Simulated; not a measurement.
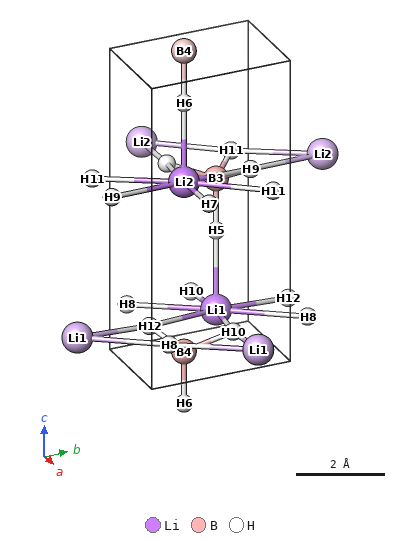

**Figure 1.** The structure (ball-and-stick view of the cell of the calculation, seen slightly off an axis; neighbours outside the cell are drawn fainter; atoms are numbered from 1 in the order of the input).

**Dielectric-response calculation of LiBH4**

LiBH4 (P6₃mc, 12 atoms in the cell), computed with DFT, PBE, plane-wave PAW, default files, scalar-relativistic, no spin polarisation.

It belongs to a series of runs on one base structure; here: electronic dielectric tensor. Figures and captions count atoms from 1; the log counts them from 0 in places.

### Input
```yaml
crystal:
  lattice:
    - [4.3227980014, 0.0, 0.0]
    - [-2.1613990007, 3.7436528847, 0.0]
    - [0.0, 0.0, 7.0368]
  atoms:
    - { symbol: Li, position: [0.3333333333, 0.6666666667, 0.114127522] }
    - { symbol: Li, position: [0.6666666667, 0.3333333333, 0.614127522] }
    - { symbol: B, position: [0.3333333333, 0.6666666667, 0.5499838473] }
    - { symbol: B, position: [0.6666666667, 0.3333333333, 0.0499838473] }
    - { symbol: H, position: [0.3333333333, 0.6666666667, 0.3772661208] }
    - { symbol: H, position: [0.6666666667, 0.3333333333, 0.8772661208] }
    - { symbol: H, position: [0.1790482991, 0.3580965981, 0.6082075033] }
    - { symbol: H, position: [0.8209517009, 0.1790482991, 0.1082075033] }
    - { symbol: H, position: [0.6419034019, 0.8209517009, 0.6082075033] }
    - { symbol: H, position: [0.8209517009, 0.6419034019, 0.1082075033] }
    - { symbol: H, position: [0.1790482991, 0.8209517009, 0.6082075033] }
    - { symbol: H, position: [0.3580965981, 0.1790482991, 0.1082075033] }
kpoints:
  mp_grid: { grid: [7, 7, 4] }
scf:
  occupations: { method: fixed }
hamiltonian:
  xc: pbe
  pseudopotentials: { kind: paw }
output:
  forces: true
dielectric:
  field_mesh: kpoints
```

Run on 1 thread of Arm Neoverse V2, 24 GiB of memory available, shared host.

Launched with:
```bash
dft run input.yaml --threads 1 --pin off --max-ram 2560MiB --backend cpu --events-out ev --progress --plain --runs-dir out
```

### What the program printed
```
Engine: dft, aarch64-unknown-linux-gnu
Pseudopotentials: kind: paw
Pseudopotential: Li, paw, valence charge 3, recommended cutoff 420 eV (normal), Li.paw
Pseudopotential: B, paw, valence charge 3, recommended cutoff 420 eV (normal), B.paw
Pseudopotential: H, paw, valence charge 1, recommended cutoff 420 eV (normal), H.paw
Functional definition: PBE
  parameter kappa = 0.804
  parameter beta = 0.06672455060314922
  exchange = pbe_x(kappa = kappa, mu = beta*pi^2/3)
  correlation = pbe_c(beta = beta)
Crystal: 12 atoms, lattice volume = 113.877 Å³
Basis set: ecut = 420 eV, 2249 PW (Γ), exchange–correlation on 60×60×96 points (8 copies of the dense FFT grid, shifted against one another)
Bands: 22, of which v1, the nominal top of the filled ones, is band 10 counted from 1 (9 counted from 0)
Symmetry: 12 space group operations
k-points: 60 of 196 (irreducible under 2 space group operations, time reversal used)
Non-local potential: Li, projectors of the file, l = 0: 3, l = 1: 2, l = 2: 1
Non-local potential: B, projectors of the file, l = 0: 2, l = 1: 2, l = 2: 1
Non-local potential: H, projectors of the file, l = 0: 2, l = 1: 1
PAW form: soft (Blöchl's): semilocal exchange-correlation on the pseudo side does not see the compensation charge
PAW one-centre angular grid: Li, 110 points (default); XC on 64 Gauss nodes
PAW one-centre angular grid: B, 110 points (default); XC on 64 Gauss nodes
PAW one-centre angular grid: H, 110 points (default); XC on 64 Gauss nodes
Initial density: superposition of atomic densities (neutral atoms: chi_scale 0, normalization atom), corrected by the library's trained network
Initial wavefunctions: pseudopotential atomic-orbital guess
Functional: x = pbe(κ = 0.804, μ = 0.2195149727645171), c = pbe(β = 0.06672455060314922)
SCF iter   1: F=—  HF=-851.840900 eV  |F-HF|=—  |Δ(HF+E_count)|=         —  Δρ=1.79e-3  dr2=3.12e-3  ethr=1.77e-3  ⟨swp⟩=4.9  Hψ=5781  notcnv=0  defer=584
preconditioner: auto → Resta (q_TF=auto, 2.042 Å⁻¹)  ε∞=2.3  [insulator: Δε(μ)=6.956 eV  Ē_g=12.305 eV  n_scr=22 (ndim 8)  ℏωp=13.9 eV  f_vac=0.079  ε∞_Penn≈2.3]
SCF iter   2: F=—  HF=-851.841520 eV  |F-HF|=—  |Δ(HF+E_count)|=   6.20e-4  Δρ=1.03e-3  dr2=1.04e-3  ethr=1.56e-5  ⟨swp⟩=2.0  Hψ=1920  notcnv=0  defer=600
SCF iter   3: F=—  HF=-851.842846 eV  |F-HF|=—  |Δ(HF+E_count)|=   1.33e-3  Δρ=1.27e-4  dr2=1.82e-5  ethr=5.21e-6  ⟨swp⟩=2.0  Hψ=1636  notcnv=0  defer=600
SCF iter   4: F=—  HF=-851.842883 eV  |F-HF|=—  |Δ(HF+E_count)|=   3.69e-5  Δρ=3.29e-5  dr2=1.46e-6  ethr=9.10e-8  ⟨swp⟩=2.0  Hψ=1620  notcnv=0  defer=530
SCF iter   5: F=—  HF=-851.842889 eV  |F-HF|=—  |Δ(HF+E_count)|=   5.99e-6  Δρ=4.73e-6  dr2=2.83e-8  ethr=7.30e-9  ⟨swp⟩=2.0  Hψ=1620  notcnv=0  defer=323
SCF iter   6: F=—  HF=-851.842889 eV  |F-HF|=—  |Δ(HF+E_count)|=   4.92e-8  Δρ=1.63e-6  dr2=3.95e-9  ethr=1.41e-10  ⟨swp⟩=2.0  Hψ=1516  notcnv=0  defer=334
SCF iter   7: F=—  HF=-851.842889 eV  |F-HF|=—  |Δ(HF+E_count)|=   1.21e-9  Δρ=4.57e-7  dr2=3.09e-10  ethr=1.97e-11  ⟨swp⟩=2.0  Hψ=1516  notcnv=0  defer=334
SCF iter   8: F=-851.842889 eV  HF=-851.842889 eV  |F-HF|=4.77e-12  |Δ(HF+E_count)|=  2.75e-10  Δρ=6.75e-8  dr2=5.28e-12  ethr=1.00e-12  ⟨swp⟩=10.3  Hψ=7419  notcnv=0
SCF 1 converged in 8 iterations: F = -851.842889 eV  dr2 = 5.28e-12
  greatest PAW one-centre occupation: 1.000 electrons in one spin orbital (limit 2), on the Li atom at site 1 (counted from 0), in its partial waves of l = 0
```

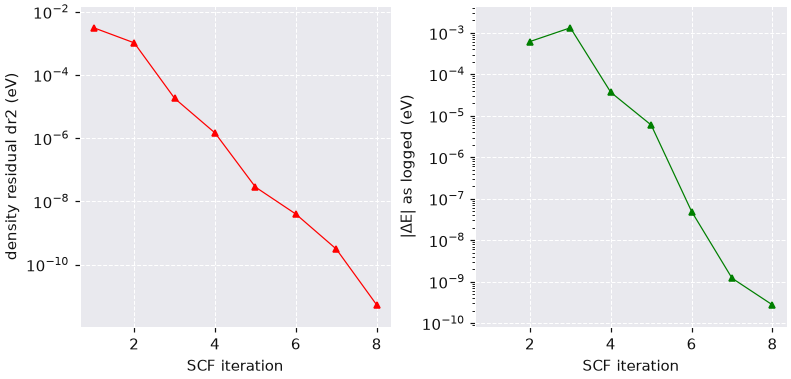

**Figure 2.** Convergence of the self-consistent field: density residual dr2 and size of the energy change against the SCF iteration. The residual falls at every step.

```
NSCF: frozen V_eff on 6 k-points
DFPT response loops at Γ: preconditioner auto → none (the input reference at scf.mixing.eps_inf says where Resta's filter doesn't serve); β = 0.50; Broyden in place of MSR1
SCF converged after 8 iterations
Free energy (F): -851.842889 eV
Harris-Foulkes:  -851.842889 eV  (|F-HF|=4.77e-12)
Internal energy: -851.842889 eV  (E = F + TS)
E sigma→0 (E₀):  -851.842889 eV
Fermi energy:    -2.992136 eV
--- Per-component energies (eV) ---
  E_band       = -265.913463
  E_kinetic    = 253.563421
  E_local      = -613.189891  (includes V_loc(G=0)·N_el)
  E_nonlocal   = -30.800358
  E_hartree    = 179.495814
  E_xc         = -158.777396
  E_vxc        = -197.831270  (∫ρ·V_xc dr)
  E_paw        = -203.920028  (= ΣΔE_a)
  E_vpaw       = -36.636614  (= ΣTr[D̂ρ^β])
  E_aug_tail   = -0.010401  (compensation charges beyond the density's cutoff)
  E_ewald      = -278.204052
  E_smearing   = -0.000000  (= −TS)
  E_closure    = -0.000000  (closes the sum)
  Σ components = -851.842889   (vs F -851.842889, Δ=0.00e0)
--- Forces (eV/Å), atoms counted from 1 ---
  atom   1  Li     0.00000000     0.00000000     0.00290327
  atom   2  Li     0.00000000    -0.00000000     0.00290327
  atom   3  B      0.00000000     0.00000000     0.00388789
  atom   4  B      0.00000000    -0.00000000     0.00388789
  atom   5  H      0.00000000     0.00000000    -0.00900847
  atom   6  H      0.00000000     0.00000000    -0.00900847
  atom   7  H      0.00000000     0.00303751     0.00074937
  atom   8  H     -0.00263056     0.00151875     0.00074937
  atom   9  H     -0.00263056    -0.00151875     0.00074937
  atom  10  H      0.00000000    -0.00303751     0.00074937
  atom  11  H      0.00263056    -0.00151875     0.00074937
  atom  12  H      0.00263056     0.00151875     0.00074937
  max |Σ_I F_I| component: 6.16e-5 eV/Å
--- Band table (eV; the first three rows and the last of 60) ---
  k-point 0: bands = ["-46.3443", "-46.3441", "-9.4873", "-8.8004", "-4.7947", "-3.0357", "-3.0357", "-3.0018", "-3.0018", "-2.9921", "4.1471", "4.5015", "5.2754", "5.2754", "5.5431", "5.5431", "5.7044", "6.8373", "8.5030", "9.5440", "9.5440", "9.7473"]
  k-point 1: bands = ["-46.3443", "-46.3442", "-9.4055", "-8.9263", "-4.5267", "-3.2633", "-3.0300", "-3.0300", "-3.0061", "-3.0061", "4.3138", "4.5207", "5.2708", "5.2708", "5.4499", "5.4499", "5.6051", "6.4209", "8.9592", "9.9698", "10.0201", "10.0201"]
  k-point 2: bands = ["-46.3442", "-46.3442", "-9.1869", "-9.1869", "-3.8973", "-3.8973", "-3.0175", "-3.0175", "-3.0175", "-3.0175", "4.5215", "4.5215", "5.3146", "5.3146", "5.3146", "5.3146", "5.7750", "5.7750", "9.7438", "9.7438", "11.1518", "11.1518"]
  k-point 59: bands = ["-46.3441", "-46.3440", "-8.8556", "-8.5952", "-4.6655", "-4.5438", "-3.8721", "-3.5715", "-3.3842", "-3.1232", "4.2771", "4.7724", "5.4707", "6.1451", "6.3658", "6.8639", "7.1582", "7.7570", "8.8941", "9.2471", "10.4840", "10.8567"]
--- Dielectric response (ions clamped): 2 representative field directions + reference, on 60 of 196 k-points (Σ response iterations 16) ---
  k mesh reduced under 2 symmetry operations, with k and −k counted as one. Each operation leaves every solved perturbation unchanged. A smaller set is not considered because the run solves the response to a homogeneous field
  ε∞ (high-frequency dielectric tensor):
        2.431791     0.000000     0.000000
       -0.000000     2.431791     0.000000
        0.000000     0.000000     2.318666
  Born effective charges Z* (e; rows j = field, columns β = displacement):
    site 0:
         1.13755    0.00000    0.00000
        -0.00000    1.13755    0.00000
         0.00000   -0.00000    0.99672
    site 1:
         1.13755    0.00000    0.00000
        -0.00000    1.13755    0.00000
         0.00000   -0.00000    0.99672
    site 2:
        -0.03344    0.00000    0.00000
        -0.00000   -0.03344    0.00000
         0.00000   -0.00000    0.34191
    site 3:
        -0.03344    0.00000    0.00000
        -0.00000   -0.03344   -0.00000
         0.00000   -0.00000    0.34191
    site 4:
        -0.15078    0.00000    0.00000
        -0.00000   -0.15078    0.00000
         0.00000   -0.00000   -0.78865
    site 5:
        -0.15078    0.00000    0.00000
        -0.00000   -0.15078    0.00000
         0.00000   -0.00000   -0.78865
    site 6:
        -0.19347    0.00000   -0.00000
        -0.00000   -0.44209    0.11992
         0.00000    0.12283   -0.18333
    site 7:
        -0.37993    0.10766   -0.10386
         0.10766   -0.25562    0.05996
        -0.10637    0.06142   -0.18333
    site 8:
        -0.37993   -0.10766   -0.10386
        -0.10766   -0.25562   -0.05996
        -0.10637   -0.06142   -0.18333
    site 9:
        -0.19347    0.00000    0.00000
        -0.00000   -0.44209   -0.11992
         0.00000   -0.12283   -0.18333
    site 10:
        -0.37993    0.10766    0.10386
         0.10766   -0.25562   -0.05996
         0.10637   -0.06142   -0.18333
    site 11:
        -0.37993   -0.10766    0.10386
        -0.10766   -0.25562    0.05996
         0.10637    0.06142   -0.18333
  Z* charge neutrality: 7.309e-5 e pre-enforcement
  k-mesh period / interband length: 28.1 Å / 1.13 Å = 24.89 at k = (0.0000, 0.0000, 0.0000), direct gap 7.139 eV — 14 or more, which is no proof of convergence
```

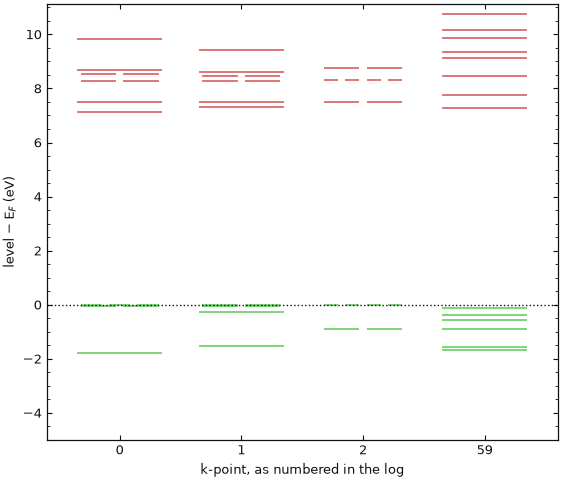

**Figure 3.** Kohn–Sham levels near the Fermi level (dotted) at the few k-points that the log prints; levels within 0.02 eV of each other stand side by side. Among these points the highest filled and lowest empty levels are 7.14 eV apart; the gap on the full mesh, 6.96 eV, has an edge at a point that isn't printed.

### Results in brief

- outcome: converged
- space group (tolerance 0.01 Å): P6₃mc (186)
- electrons treated: 20
- free energy: −851.8429 eV
- Fermi energy: −2.992 eV
- gap on the k-point mesh: 6.96 eV
- largest force (length of the vector): 0.009 eV/Å
- ε∞ (xx, yy, zz): 2.43, 2.43, 2.32
- Born charges (mean of the diagonal): Li1, Li2 (1.09 e); H5, H6 (−0.36 e); H7, H8, H9, H10, H11, H12 (−0.27 e); B3, B4 (0.09 e)
- wall time: 44 s
- peak memory: 0.69 GiB
